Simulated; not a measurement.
# Single-point calculation of GdCoC

GdCoC (P4₂/mmc, 6 atoms in the cell), computed with DFT, PBEsol, plane waves, PAW, no spin polarisation.

The structure derives from a Materials Project entry. Figures and captions count atoms from 1; the log counts them from 0 in places.

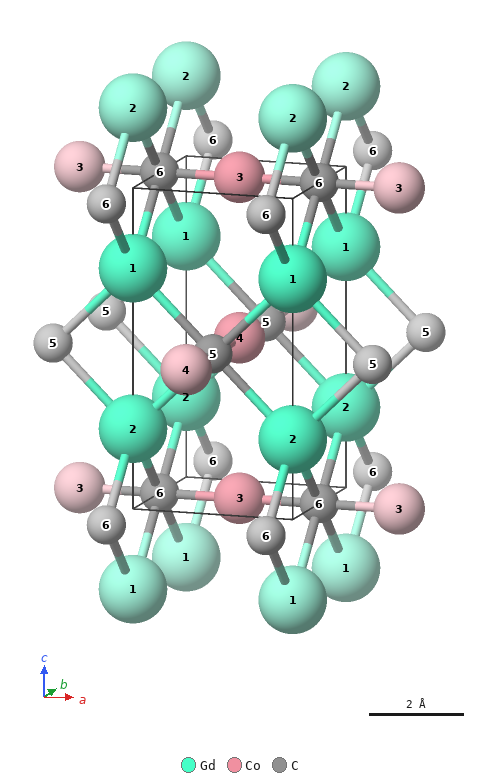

**Figure 1.** The input geometry (ball-and-stick view of the cell of the calculation, seen slightly off an axis; neighbours outside the cell are drawn fainter; atoms are numbered from 1 in the order of the input). An atom can appear more than once, as a periodic image.

**Input file**
```yaml
crystal:
  lattice:
    - [3.5846377052, 0.0, 0.0]
    - [0.0, 3.5846377052, 0.0]
    - [0.0, 0.0, 6.9758980536]
  atoms:
    - { symbol: Gd, position: [0.0, 0.0, 0.75] }
    - { symbol: Gd, position: [0.0, 0.0, 0.25] }
    - { symbol: Co, position: [0.5, 0.5, 0.0] }
    - { symbol: Co, position: [0.5, 0.5, 0.5] }
    - { symbol: C, position: [0.5, 0.0, 0.5] }
    - { symbol: C, position: [0.0, 0.5, 0.0] }
basis:
  ecutwfc: 420
kpoints:
  mp_grid: { grid: [8, 8, 6] }
hamiltonian:
  xc: pbesol
scf:
  occupations: { method: gaussian, width: 0.05 }
  lower_state_search: "off"
output:
  forces: true
  eigenvalues: true
  stress: true
```

Hardware: 8 threads of Intel Xeon (Granite Rapids), 32 GiB of memory available, shared host.

Launch command:
```bash
dft run input.yaml --threads 8 --pin off --max-ram 14336MiB --backend cpu --events-out ev --progress --plain --runs-dir out
```

**Output**
```
band count auto-derived: 51 (N_el = 78.0; filled up to band 39; 47 by the electrons, moments and atoms)
Engine: dft, x86_64-unknown-linux-gnu
Pseudopotentials: kind: paw
Pseudopotential: Gd, paw, valence charge 18, recommended cutoff 420 eV (normal), Gd.paw
Pseudopotential: Co, paw, valence charge 17, recommended cutoff 420 eV (normal), Co.paw
Pseudopotential: C, paw, valence charge 4, recommended cutoff 420 eV (normal), C.paw
Functional definition: PBEsol
  exchange = pbesol_x
  correlation = pbesol_c
Crystal: 6 atoms, lattice volume = 89.638 Å³
Basis set: ecut = 420 eV, 1739 PW (Γ), exchange–correlation on 48×48×96 points (8 copies of the dense FFT grid, shifted against one another)
Bands: 51, of which v1, the nominal top of the filled ones, is band 39 counted from 1 (38 counted from 0)
Symmetry: 16 space group operations
Space group: P42/mmc (ITA 131), of the structure as read, at distance tolerance 4.5e-5 Å
k-points: 60 of 384
Non-local potential: Gd, projectors of the file, l = 0: 3, l = 1: 2, l = 2: 2, l = 3: 3
Non-local potential: Co, projectors of the file, l = 0: 3, l = 1: 2, l = 2: 3, l = 3: 1
Non-local potential: C, projectors of the file, l = 0: 2, l = 1: 2, l = 2: 1
PAW form: soft (Blöchl's): semilocal exchange-correlation on the pseudo side does not see the compensation charge
PAW frozen core: Gd, regenerated for the run's functional, and the local potential with it (the file was generated under x = pbe(κ = 0.804, μ = 0.2195149727645171), c = pbe(β = 0.06672455060314922))
PAW frozen core: Co, regenerated for the run's functional, and the local potential with it (the file was generated under x = pbe(κ = 0.804, μ = 0.2195149727645171), c = pbe(β = 0.06672455060314922))
PAW frozen core: C, regenerated for the run's functional, and the local potential with it (the file was generated under x = pbe(κ = 0.804, μ = 0.2195149727645171), c = pbe(β = 0.06672455060314922))
PAW one-centre angular grid: Gd, 590 points (default); XC on 64 Gauss nodes
PAW one-centre angular grid: Co, 590 points (default); XC on 64 Gauss nodes
PAW one-centre angular grid: C, 110 points (default); XC on 64 Gauss nodes
Initial density: superposition of atomic densities (neutral atoms: chi_scale 0, normalization atom), corrected by the library's trained network
Initial wavefunctions: pseudopotential atomic-orbital guess
Functional: x = pbesol(κ = 0.804, μ = 0.12345679012345678), c = pbesol(β = 0.046)
SCF iter   1: F=—  HF=-29122.084226 eV  |F-HF|=—  |Δ(HF+E_count)|=         —  Δρ=6.62e-2  dr2=3.79e0  ethr=1.77e-3  ⟨swp⟩=6.1  Hψ=11880  notcnv=0
preconditioner: auto → Kerker (q_TF=auto, 2.666 Å⁻¹)  [metal: Δε(μ)=0.000 eV  Ē_g=6.712 eV  σ=0.050 eV  W_gap=0.00  n_scr=36 (ndim 8)  ℏωp=29.9 eV  f_vac=0.000  D(μ)=111.59/eV (n_scr^D=5120)]
SCF iter   2: F=—  HF=-29122.010934 eV  |F-HF|=—  |Δ(HF+E_count)|=   7.33e-2  Δρ=2.62e-2  dr2=5.41e-1  ethr=1.77e-3  ⟨swp⟩=2.0  Hψ=3864  notcnv=0  defer=49
SCF iter   3: F=—  HF=-29122.071316 eV  |F-HF|=—  |Δ(HF+E_count)|=   6.04e-2  Δρ=5.63e-2  dr2=9.82e-1  ethr=6.93e-4  ⟨swp⟩=1.7  Hψ=3079  notcnv=0  defer=85  recentre
SCF iter   4: F=—  HF=-29122.118640 eV  |F-HF|=—  |Δ(HF+E_count)|=   4.73e-2  Δρ=7.94e-2  dr2=1.76e0  ethr=6.93e-4  ⟨swp⟩=1.9  Hψ=3132  notcnv=0  defer=85
SCF iter   5: F=—  HF=-29121.981374 eV  |F-HF|=—  |Δ(HF+E_count)|=   1.37e-1  Δρ=9.01e-3  dr2=7.49e-2  ethr=6.93e-4  ⟨swp⟩=1.6  Hψ=3073  notcnv=0  defer=85
SCF iter   6: F=—  HF=-29121.978802 eV  |F-HF|=—  |Δ(HF+E_count)|=   2.57e-3  Δρ=4.68e-3  dr2=6.70e-3  ethr=9.60e-5  ⟨swp⟩=1.1  Hψ=3002  notcnv=0  defer=87
SCF iter   7: F=—  HF=-29121.977939 eV  |F-HF|=—  |Δ(HF+E_count)|=   8.63e-4  Δρ=1.56e-3  dr2=7.01e-4  ethr=8.59e-6  ⟨swp⟩=2.0  Hψ=4357  notcnv=0  defer=87
SCF iter   8: F=—  HF=-29121.978007 eV  |F-HF|=—  |Δ(HF+E_count)|=   6.74e-5  Δρ=1.87e-3  dr2=1.14e-3  ethr=8.99e-7  ⟨swp⟩=1.5  Hψ=3186  notcnv=0  defer=87
SCF iter   9: F=—  HF=-29121.977953 eV  |F-HF|=—  |Δ(HF+E_count)|=   5.40e-5  Δρ=8.91e-4  dr2=3.92e-4  ethr=8.99e-7  ⟨swp⟩=1.0  Hψ=2973  notcnv=0  defer=87
SCF iter  10: F=—  HF=-29121.977935 eV  |F-HF|=—  |Δ(HF+E_count)|=   1.80e-5  Δρ=1.64e-4  dr2=2.36e-5  ethr=5.03e-7  ⟨swp⟩=1.0  Hψ=2973  notcnv=0  defer=87
SCF iter  11: F=—  HF=-29121.977815 eV  |F-HF|=—  |Δ(HF+E_count)|=   1.20e-4  Δρ=6.04e-5  dr2=1.33e-6  ethr=3.02e-8  ⟨swp⟩=1.1  Hψ=3028  notcnv=0  defer=87
SCF iter  12: F=—  HF=-29121.977815 eV  |F-HF|=—  |Δ(HF+E_count)|=   8.08e-8  Δρ=4.39e-5  dr2=4.60e-7  ethr=1.71e-9  ⟨swp⟩=1.8  Hψ=3186  notcnv=0  defer=87
SCF iter  13: F=—  HF=-29121.977815 eV  |F-HF|=—  |Δ(HF+E_count)|=   3.30e-8  Δρ=6.00e-5  dr2=9.38e-7  ethr=5.90e-10  ⟨swp⟩=1.3  Hψ=3010  notcnv=0  defer=87
SCF iter  14: F=-29121.977814 eV  HF=-29121.977814 eV  |F-HF|=1.41e-8  |Δ(HF+E_count)|=   6.77e-8  Δρ=4.93e-6  dr2=1.10e-8  ethr=1.28e-10  ⟨swp⟩=9.3  Hψ=12134  notcnv=0
SCF 1 converged in 14 iterations: F = -29121.977814 eV  dr2 = 1.10e-8
  greatest PAW one-centre occupation: 1.000 electrons in one spin orbital (limit 2), on the Co atom at site 3 (counted from 0), in its partial waves of l = 0
```

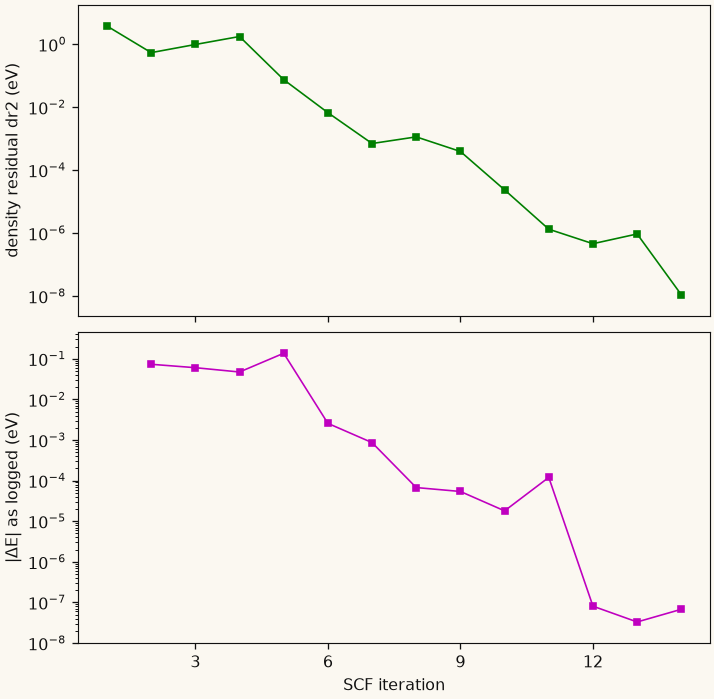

**Figure 2.** Convergence of the self-consistent field: density residual dr2 and size of the energy change against the SCF iteration. The residual comes down, with one marked jump up, by a factor of about 2, at step 13.

```
SCF converged after 14 iterations
Free energy (F): -29121.977814 eV
Harris-Foulkes:  -29121.977814 eV  (|F-HF|=1.41e-8)
Internal energy: -29121.829233 eV  (E = F + TS)
E sigma→0 (E₀):  -29121.903524 eV
Entropy (-TS):   -0.148581 eV (-24.764 meV/atom)
Fermi energy:    14.184644 eV
--- Per-component energies (eV) ---
  E_band       = -469.154980
  E_kinetic    = 1898.736000
  E_local      = -10776.113122  (includes V_loc(G=0)·N_el)
  E_nonlocal   = 1565.636426
  E_hartree    = 4537.725747
  E_xc         = -874.233680
  E_vxc        = -1032.707143  (∫ρ·V_xc dr)
  E_paw        = -15848.151710  (= ΣΔE_a)
  E_vpaw       = -1200.162058  (= ΣTr[D̂ρ^β])
  E_aug_tail   = 0.000138  (compensation charges beyond the density's cutoff)
  E_ewald      = -9627.170413
  E_core_change = 1.741381  (= ΣΔE_core)
  E_smearing   = -0.148581  (= −TS)
  E_closure    = 0.000000  (closes the sum)
  Σ components = -29121.977814   (vs F -29121.977814, Δ=0.00e0)
--- Forces (eV/Å), atoms counted from 1 ---
  atom   1  Gd     0.00000000     0.00000000    -0.00000000
  atom   2  Gd     0.00000000     0.00000000    -0.00000000
  atom   3  Co     0.00000000     0.00000000     0.00000000
  atom   4  Co     0.00000000     0.00000000     0.00000000
  atom   5  C      0.00000000     0.00000000     0.00000000
  atom   6  C      0.00000000     0.00000000     0.00000000
  max |Σ_I F_I| component: 5.55e-17 eV/Å
--- Stress (GPa, compression-positive) ---
       -4.440779       0.000000       0.000000
        0.000000      -4.440779       0.000000
        0.000000       0.000000      -6.215108
  P = ⅓ Tr σ = -5.0322 GPa (-50.322 kbar)
--- Band table (eV; the first three rows and the last of 60) ---
  k-point 0: bands = ["-80.2738", "-80.2737", "-44.1815", "-44.1815", "-43.4766", "-43.4738", "-43.4410", "-43.4410", "-27.4621", "-27.4183", "-6.0839", "-5.2467", "-5.2467", "-5.2277", "-5.1542", "-5.1542", "2.9252", "4.1728", "10.2528", "10.9678", "12.0717", "12.0717", "12.1493", "12.1962", "12.3778", "12.6312", "12.6312", "12.6876", "12.7008", "13.0184", "13.0184", "13.3231", "13.3231", "13.6367", "14.0320", "14.1629", "14.1653", "14.1653", "14.1695", "14.1939", "14.1939", "14.1960", "14.2665", "14.2820", "14.3112", "14.3112", "14.7135", "14.7135", "15.8129", "15.8688", "18.2973"]
  k-point 1: bands = ["-80.2738", "-80.2737", "-44.1815", "-44.1815", "-43.4764", "-43.4739", "-43.4410", "-43.4410", "-27.4592", "-27.4212", "-6.0324", "-5.2923", "-5.2412", "-5.2412", "-5.1600", "-5.1600", "3.0142", "4.0933", "10.2503", "10.8360", "12.1114", "12.1114", "12.2655", "12.3182", "12.4069", "12.6397", "12.6397", "12.6885", "12.7000", "12.9799", "12.9799", "13.3184", "13.3184", "13.5552", "14.0456", "14.1561", "14.1561", "14.1599", "14.1768", "14.1990", "14.1990", "14.2367", "14.2686", "14.2742", "14.3295", "14.3295", "14.6781", "14.6781", "15.8090", "15.9209", "18.1819"]
  k-point 2: bands = ["-80.2738", "-80.2737", "-44.1815", "-44.1815", "-43.4759", "-43.4745", "-43.4410", "-43.4410", "-27.4512", "-27.4293", "-5.8882", "-5.4623", "-5.2266", "-5.2266", "-5.1749", "-5.1749", "3.2522", "3.8737", "10.2787", "10.5922", "12.2015", "12.2015", "12.3995", "12.4637", "12.6695", "12.6716", "12.6716", "12.6910", "12.6976", "12.8767", "12.8767", "13.3089", "13.3089", "13.3437", "14.0705", "14.1378", "14.1494", "14.1494", "14.1947", "14.1947", "14.1968", "14.2531", "14.2941", "14.3104", "14.3826", "14.3826", "14.5946", "14.5946", "15.8440", "16.0017", "17.9323"]
  k-point 59: bands = ["-80.2738", "-80.2738", "-44.1806", "-44.1806", "-43.4746", "-43.4746", "-43.4425", "-43.4425", "-27.3822", "-27.3822", "-5.7342", "-5.7342", "-5.6646", "-5.6646", "-5.4554", "-5.4554", "5.1011", "5.1011", "8.7416", "8.7416", "10.3195", "10.3195", "10.6044", "10.6044", "12.2030", "12.2030", "13.1232", "13.1232", "13.7411", "13.7411", "13.9599", "13.9599", "14.1116", "14.1116", "14.1266", "14.1266", "14.1297", "14.1297", "14.1532", "14.1532", "14.1903", "14.1903", "14.2213", "14.2213", "14.6546", "14.6546", "15.7577", "15.7577", "16.6012", "16.6012", "17.9574"]
```

**Summary**

```tsv
quantity	value
outcome	converged
space group (tolerance 0.01 Å)	P4₂/mmc (131)
electrons treated	78
free energy	−29121.9778 eV
Fermi energy	14.185 eV
gap on the k-point mesh	none (metallic)
pressure	−5.03 GPa
largest force (length of the vector)	under 0.001 eV/Å
wall time	1.6 s (CPU time 10 s)
peak memory	0.68 GiB
```

Settings chosen away from the usual ones: magnetization removed. These settings are looser than, or depart from, a standard set-up, so the numbers are not reference values for this system. The f shell of Gd is treated without spin polarisation, U or localised f states, so volume, moduli and energies can differ much from those of the real material.
